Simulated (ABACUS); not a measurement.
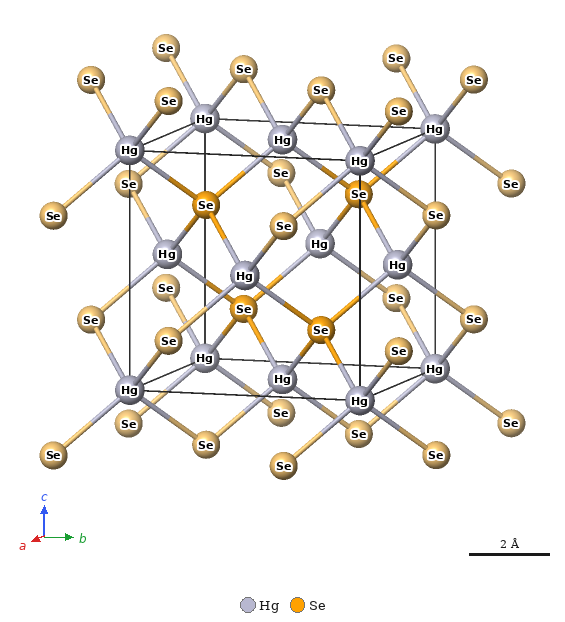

**Figure 1.** The structure as given in the input (ball-and-stick view of the cell 4 times as large as that of the calculation, set on its symmetry axes, seen slightly off an axis; neighbours outside the cell are drawn fainter). Near neighbours in the crystal (not all of them lie inside the picture): Hg has 4 Se at 2.63 Å; Se has 4 Hg at 2.63 Å.

**Band-structure run, with input and output: HgSe (part 1 of 2)**

HgSe (2 atoms in the cell), computed with Kohn-Sham DFT of a periodic cell, PBE, PseudoDojo NC SR 0.5 PBE standard, no spin polarisation (ABACUS 3.10.1).

The structure derives from an entry of the Crystallography Open Database.

Input:
```
INPUT_PARAMETERS
suffix              HgSe
calculation         scf
basis_type          lcao
pseudo_dir          ./
orbital_dir         ./
symmetry            1
dft_functional      pbe
ecutwfc             100
pseudo_rcut         10
nspin               1
nbands              19
ks_solver           genelpa
smearing_method     fd
smearing_sigma      0.00367493
scf_thr             1e-07
scf_nmax            100
mixing_type         broyden
mixing_beta         0.7
cal_force           1
cal_stress          1
out_mul             1
out_chg             1
```

File STRU:
```
ATOMIC_SPECIES
Hg 200.5920 Hg.upf
Se 78.9710 Se.upf

NUMERICAL_ORBITAL
Hg_confined-atom_7au_2s1p1d.orb
Se_confined-atom_7au_1s1p1d.orb

LATTICE_CONSTANT
8.1216555201

LATTICE_VECTORS
0.0000000000 0.7071067812 0.7071067812
0.7071067812 0.0000000000 0.7071067812
0.7071067812 0.7071067812 0.0000000000

ATOMIC_POSITIONS
Cartesian

Hg
0.0
1
0.0000000000 0.0000000000 0.0000000000 1 1 1

Se
0.0
1
1.0606601718 1.0606601718 1.0606601718 1 1 1
```

File KPT:
```
K_POINTS
0
Gamma
7 7 7 0 0 0
```

Command:
```bash
OMP_NUM_THREADS=1 mpirun -np 4 abacus > log
```

Log:
```
ABACUS v3.10.1

               Atomic-orbital Based Ab-initio Computation at UStc

 ------------------------------------------------------------------------------------

 READING GENERAL INFORMATION
                           global_out_dir = OUT.HgSe/
                           global_in_card = INPUT
                               pseudo_dir = ./
                              orbital_dir = ./
                                    DSIZE = 4
                                    GSIZE = 1

 READING UNITCELL INFORMATION
                                    ntype = 2
                  lattice constant (Bohr) = 8.12166
              lattice constant (Angstrom) = 4.29779

 READING ATOM TYPE 1
                               atom label = Hg
                      L=0, number of zeta = 2
                      L=1, number of zeta = 1
                      L=2, number of zeta = 1
             number of atom for this type = 1

 READING ATOM TYPE 2
                               atom label = Se
                      L=0, number of zeta = 1
                      L=1, number of zeta = 1
                      L=2, number of zeta = 1
             number of atom for this type = 1

                        TOTAL ATOM NUMBER = 2
CARTESIAN COORDINATES ( UNIT =       8.121655520100 Bohr ).
    atom                   x                   y                   z     mag                  vx                  vy                  vz
tauc_Hg1            0.0000000000        0.0000000000        0.0000000000  0.0000        0.0000000000        0.0000000000        0.0000000000
tauc_Se1            1.0606601718        1.0606601718        1.0606601718  0.0000        0.0000000000        0.0000000000        0.0000000000

                          Volume (Bohr^3) = 378.808
                             Volume (A^3) = 56.1334

 Lattice vectors: (Cartesian coordinate: in unit of a_0)
                   +0           +0.707107           +0.707107
            +0.707107                  +0           +0.707107
            +0.707107           +0.707107                  +0
 Reciprocal vectors: (Cartesian coordinate: in unit of 2 pi/a_0)
            -0.707107           +0.707107           +0.707107
            +0.707107           -0.707107           +0.707107
            +0.707107           +0.707107           -0.707107
 The esolver type has been set to : ksdft_lcao

                PAO radial cut off (Bohr) = 10

 Read in pseudopotential file is Hg.upf
                     pseudopotential type = NC
          exchange-correlation functional = PBE
                 nonlocal core correction = 1
                        valence electrons = 20
                                     lmax = 3
                           number of zeta = 4
                     number of projectors = 7
                           L of projector = 0
                           L of projector = 0
                           L of projector = 1
                           L of projector = 1
                           L of projector = 2
                           L of projector = 2
                           L of projector = 3
                PAO radial cut off (Bohr) = 10

 Read in pseudopotential file is Se.upf
                     pseudopotential type = NC
          exchange-correlation functional = PBE
                 nonlocal core correction = 1
                        valence electrons = 16
                                     lmax = 2
                           number of zeta = 3
                     number of projectors = 6
                           L of projector = 0
                           L of projector = 0
                           L of projector = 1
                           L of projector = 1
                           L of projector = 2
                           L of projector = 2
     initial pseudo atomic orbital number = 19

 SETUP THE ELECTRONS NUMBER
            electron number of element Hg = 20
      total electron number of element Hg = 20
            electron number of element Se = 16
      total electron number of element Se = 16
            AUTOSET number of electrons:  = 36
                           occupied bands = 18
                                   NLOCAL = 19
                                   NBANDS = 19
                                   NBANDS = 19
                                   NLOCAL = 19

%%%%%%%%%%%%%%%%%%%%%%%%%%%%%%%%%%%%%%%%%%%%%%%%%%%%%%%%%%%%%%%%%%%%%%%%%%%%%%%%%%%%%%%%%%%%%%%%%%%%%%%%%%
 Warning: the number of valence electrons in pseudopotential > 12 for Hg: [Xe] 4f14 5d10 6s2
 Warning: the number of valence electrons in pseudopotential > 6 for Se: [Ar] 3d10 4s2 4p4
 Pseudopotentials with additional electrons can yield (more) accurate outcomes, but may be less efficient.
 If you're confident that your chosen pseudopotential is appropriate, you can safely ignore this warning.
%%%%%%%%%%%%%%%%%%%%%%%%%%%%%%%%%%%%%%%%%%%%%%%%%%%%%%%%%%%%%%%%%%%%%%%%%%%%%%%%%%%%%%%%%%%%%%%%%%%%%%%%%%

 SETUP THE PLANE WAVE BASIS
 energy cutoff for charge/potential (unit:Ry) = 400
            fft grid for charge/potential = [ 54, 54, 54 ]
                        fft grid division = [ 2, 2, 2 ]
        big fft grid for charge/potential = [ 27, 27, 27 ]
                                     nbxx = 5103
                                     nrxx = 40824

 SETUP PLANE WAVES FOR CHARGE/POTENTIAL
                    number of plane waves = 51253
                         number of sticks = 1813

 PARALLEL PW FOR CHARGE/POTENTIAL
     PROC   COLUMNS(POT)             PW
        1            454          12815
        2            453          12812
        3            453          12814
        4            453          12812
 --------------- sum -------------------
        4           1813          51253
                            number of |g| = 448
                                  max |g| = 668
                                  min |g| = 1.5

----------- Double Check Mixing Parameters Begin ------------
mixing_type: broyden
mixing_beta: 0.7
mixing_gg0: 1
mixing_gg0_min: 0.1
mixing_ndim: 8
----------- Double Check Mixing Parameters End ------------

 LATTICE VECTORS: (CARTESIAN COORDINATE: IN UNIT OF A0)
                   +0           +0.707107           +0.707107
            +0.707107                  +0           +0.707107
            +0.707107           +0.707107                  +0
                       right hand lattice = 1
                                   NORM_A = 1
                                   NORM_B = 1
                                   NORM_C = 1
                           ALPHA (DEGREE) = 60
                           BETA  (DEGREE) = 60
                           GAMMA (DEGREE) = 60

 The lattice vectors have been changed (STRU_SIMPLE.cif)

(for optimal symmetric configuration:)
                             BRAVAIS TYPE = 3
                     BRAVAIS LATTICE NAME = 03. Cubic F (face-centered)
                                    ibrav = 3
                                    IBRAV = 3
                                  BRAVAIS = FACE CENTERED CUBIC
                       LATTICE CONSTANT A = 1.41421
Original cell was already a primitive cell.
                        ROTATION MATRICES = 48
              PURE POINT GROUP OPERATIONS = 24
                   SPACE GROUP OPERATIONS = 24
                                       C2 = 3
                                       C3 = 8
                                       C4 = 0
                                       C6 = 0
                                       S1 = 6
                                       S3 = 0
                                       S4 = 6
                                       S6 = 0
                              POINT GROUP = T_d
                                       C2 = 3
                                       C3 = 8
                                       C4 = 0
                                       C6 = 0
                                       S1 = 6
                                       S3 = 0
                                       S4 = 6
                                       S6 = 0
               POINT GROUP IN SPACE GROUP = T_d

 SETUP K-POINTS
                                    nspin = 1
                   Input type of k points = Monkhorst-Pack(Gamma)
                                   nkstot = 343
                       right hand lattice = 1
(for reciprocal lattice: )
                             BRAVAIS TYPE = 2
                     BRAVAIS LATTICE NAME = 02. Cubic I (body-centered)
                                    ibrav = 2
                       right hand lattice = 1
(for k-lattice: )
                             BRAVAIS TYPE = 2
                     BRAVAIS LATTICE NAME = 02. Cubic I (body-centered)
                                    ibrav = 2
                       right hand lattice = 1
                        ROTATION MATRICES = 48
                               nkstot_ibz = 20
K-POINTS REDUCTION ACCORDING TO SYMMETRY
     IBZ    DIRECT_X    DIRECT_Y    DIRECT_Z  WEIGHT  ibz2bz
       1  0.00000000  0.00000000  0.00000000  0.0029       0
       2  0.14285714  0.14285714  0.14285714  0.0233       1
       3  0.28571429  0.28571429  0.28571429  0.0233       2
       4  0.42857143  0.42857143  0.42857143  0.0233       3
       5  0.14285714  0.14285714  0.00000000  0.0175       8
       6  0.28571429  0.14285714  0.28571429  0.0700       9
       7  0.42857143  0.28571429  0.42857143  0.0700      10
       8 -0.42857143  0.42857143  0.42857143  0.0700      11
       9  0.42857143  0.28571429  0.28571429  0.0700      12
      10  0.28571429  0.14285714  0.14285714  0.0350      13
      11  0.28571429  0.28571429  0.00000000  0.0175      16
      12  0.42857143  0.42857143  0.14285714  0.0700      17
      13 -0.28571429  0.42857143  0.42857143  0.0700      18
      14 -0.42857143  0.28571429  0.28571429  0.0350      19
      15  0.42857143  0.42857143  0.00000000  0.0175      24
      16 -0.14285714  0.42857143  0.42857143  0.0350      25
      17  0.42857143  0.28571429  0.14285714  0.0700      66
      18 -0.42857143  0.42857143  0.28571429  0.1399      67
      19 -0.42857143  0.42857143  0.14285714  0.0700      74
      20 -0.28571429  0.42857143  0.28571429  0.0700      75

                               nkstot now = 20
[... K-POINTS DIRECT COORDINATES: 20 rows ...]

           k-point number in this process = 20
       minimum distributed K point number = 20
[... stars of the k points ...]

[... K-POINTS CARTESIAN COORDINATES: 20 rows ...]

[... K-POINTS DIRECT COORDINATES: 20 rows ...]

 SETUP PLANE WAVES FOR WAVE FUNCTIONS
     energy cutoff for wavefunc (unit:Ry) = 100
              fft grid for wave functions = [ 54, 54, 54 ]
                    number of plane waves = 7991
                         number of sticks = 517

 PARALLEL PW FOR WAVE FUNCTIONS
     PROC   COLUMNS(POT)             PW
        1            129           1998
        2            129           1998
        3            130           1999
        4            129           1996
 --------------- sum -------------------
        4            517           7991

 SET NONLOCAL PSEUDOPOTENTIAL PROJECTORS
 SET NONLOCAL PSEUDOPOTENTIAL PROJECTORS
 max number of nonlocal projetors among all species is 7

 -------------------------------------------
 SELF-CONSISTENT
 -------------------------------------------

 SETUP SEARCHING RADIUS FOR PROGRAM TO SEARCH ADJACENT ATOMS
                  longest orb rcut (Bohr) = 7
   longest nonlocal projector rcut (Bohr) = 1.94
                     search radius (Bohr) = 17.9
              searching radius is (Bohr)) = 17.9
         searching radius unit is (Bohr)) = 8.12
                         PeriodicBoundary = 1
                        Radius(unit:lat0) = 2.2
                                   glayer = [ 4, 4, 4 ]
                             glayer_minus = [ 3, 3, 3 ]

Find the coordinate range of the input atom(unit:lat0).
                                  min_tau = [ -4.24, -4.24, -4.24 ]
                                  max_tau = [ 5.3, 5.3, 5.3 ]
                                BoxNumber = [ 7, 7, 7 ]

 SETUP EXTENDED REAL SPACE GRID FOR GRID INTEGRATION
                          real space grid = [ 54, 54, 54 ]
                 big cell numbers in grid = [ 27, 27, 27 ]
             meshcell numbers in big cell = [ 2, 2, 2 ]
                        extended fft grid = [ 29, 29, 29 ]
                dimension of extened grid = [ 86, 86, 86 ]
                            UnitCellTotal = 125
              Atom number in sub-FFT-grid = 2
    Local orbitals number in sub-FFT-grid = 19
                                ParaV.nnr = 4150
                                 init_chg = atomic

 LCAO ALGORITHM --------------- ION=   1  ELEC=   1--------------------------------

 Density error is 0.0455235307434
----------------------------------------------------------
     Energy           Rydberg                 eV
----------------------------------------------------------
 E_KohnSham     -575.5026352900      -7830.1150539596
 E_Harris       -573.4759646889      -7802.5407858160
 E_Fermi        0.6636658349         9.0296369223
----------------------------------------------------------

 LCAO ALGORITHM --------------- ION=   1  ELEC=   2--------------------------------

 Density error is 0.00978286376381
----------------------------------------------------------
     Energy           Rydberg                 eV
----------------------------------------------------------
 E_KohnSham     -575.5150883355      -7830.2844863366
 E_Harris       -574.6956518271      -7819.1354806721
 E_Fermi        0.7354309378         10.0060512393
----------------------------------------------------------
```
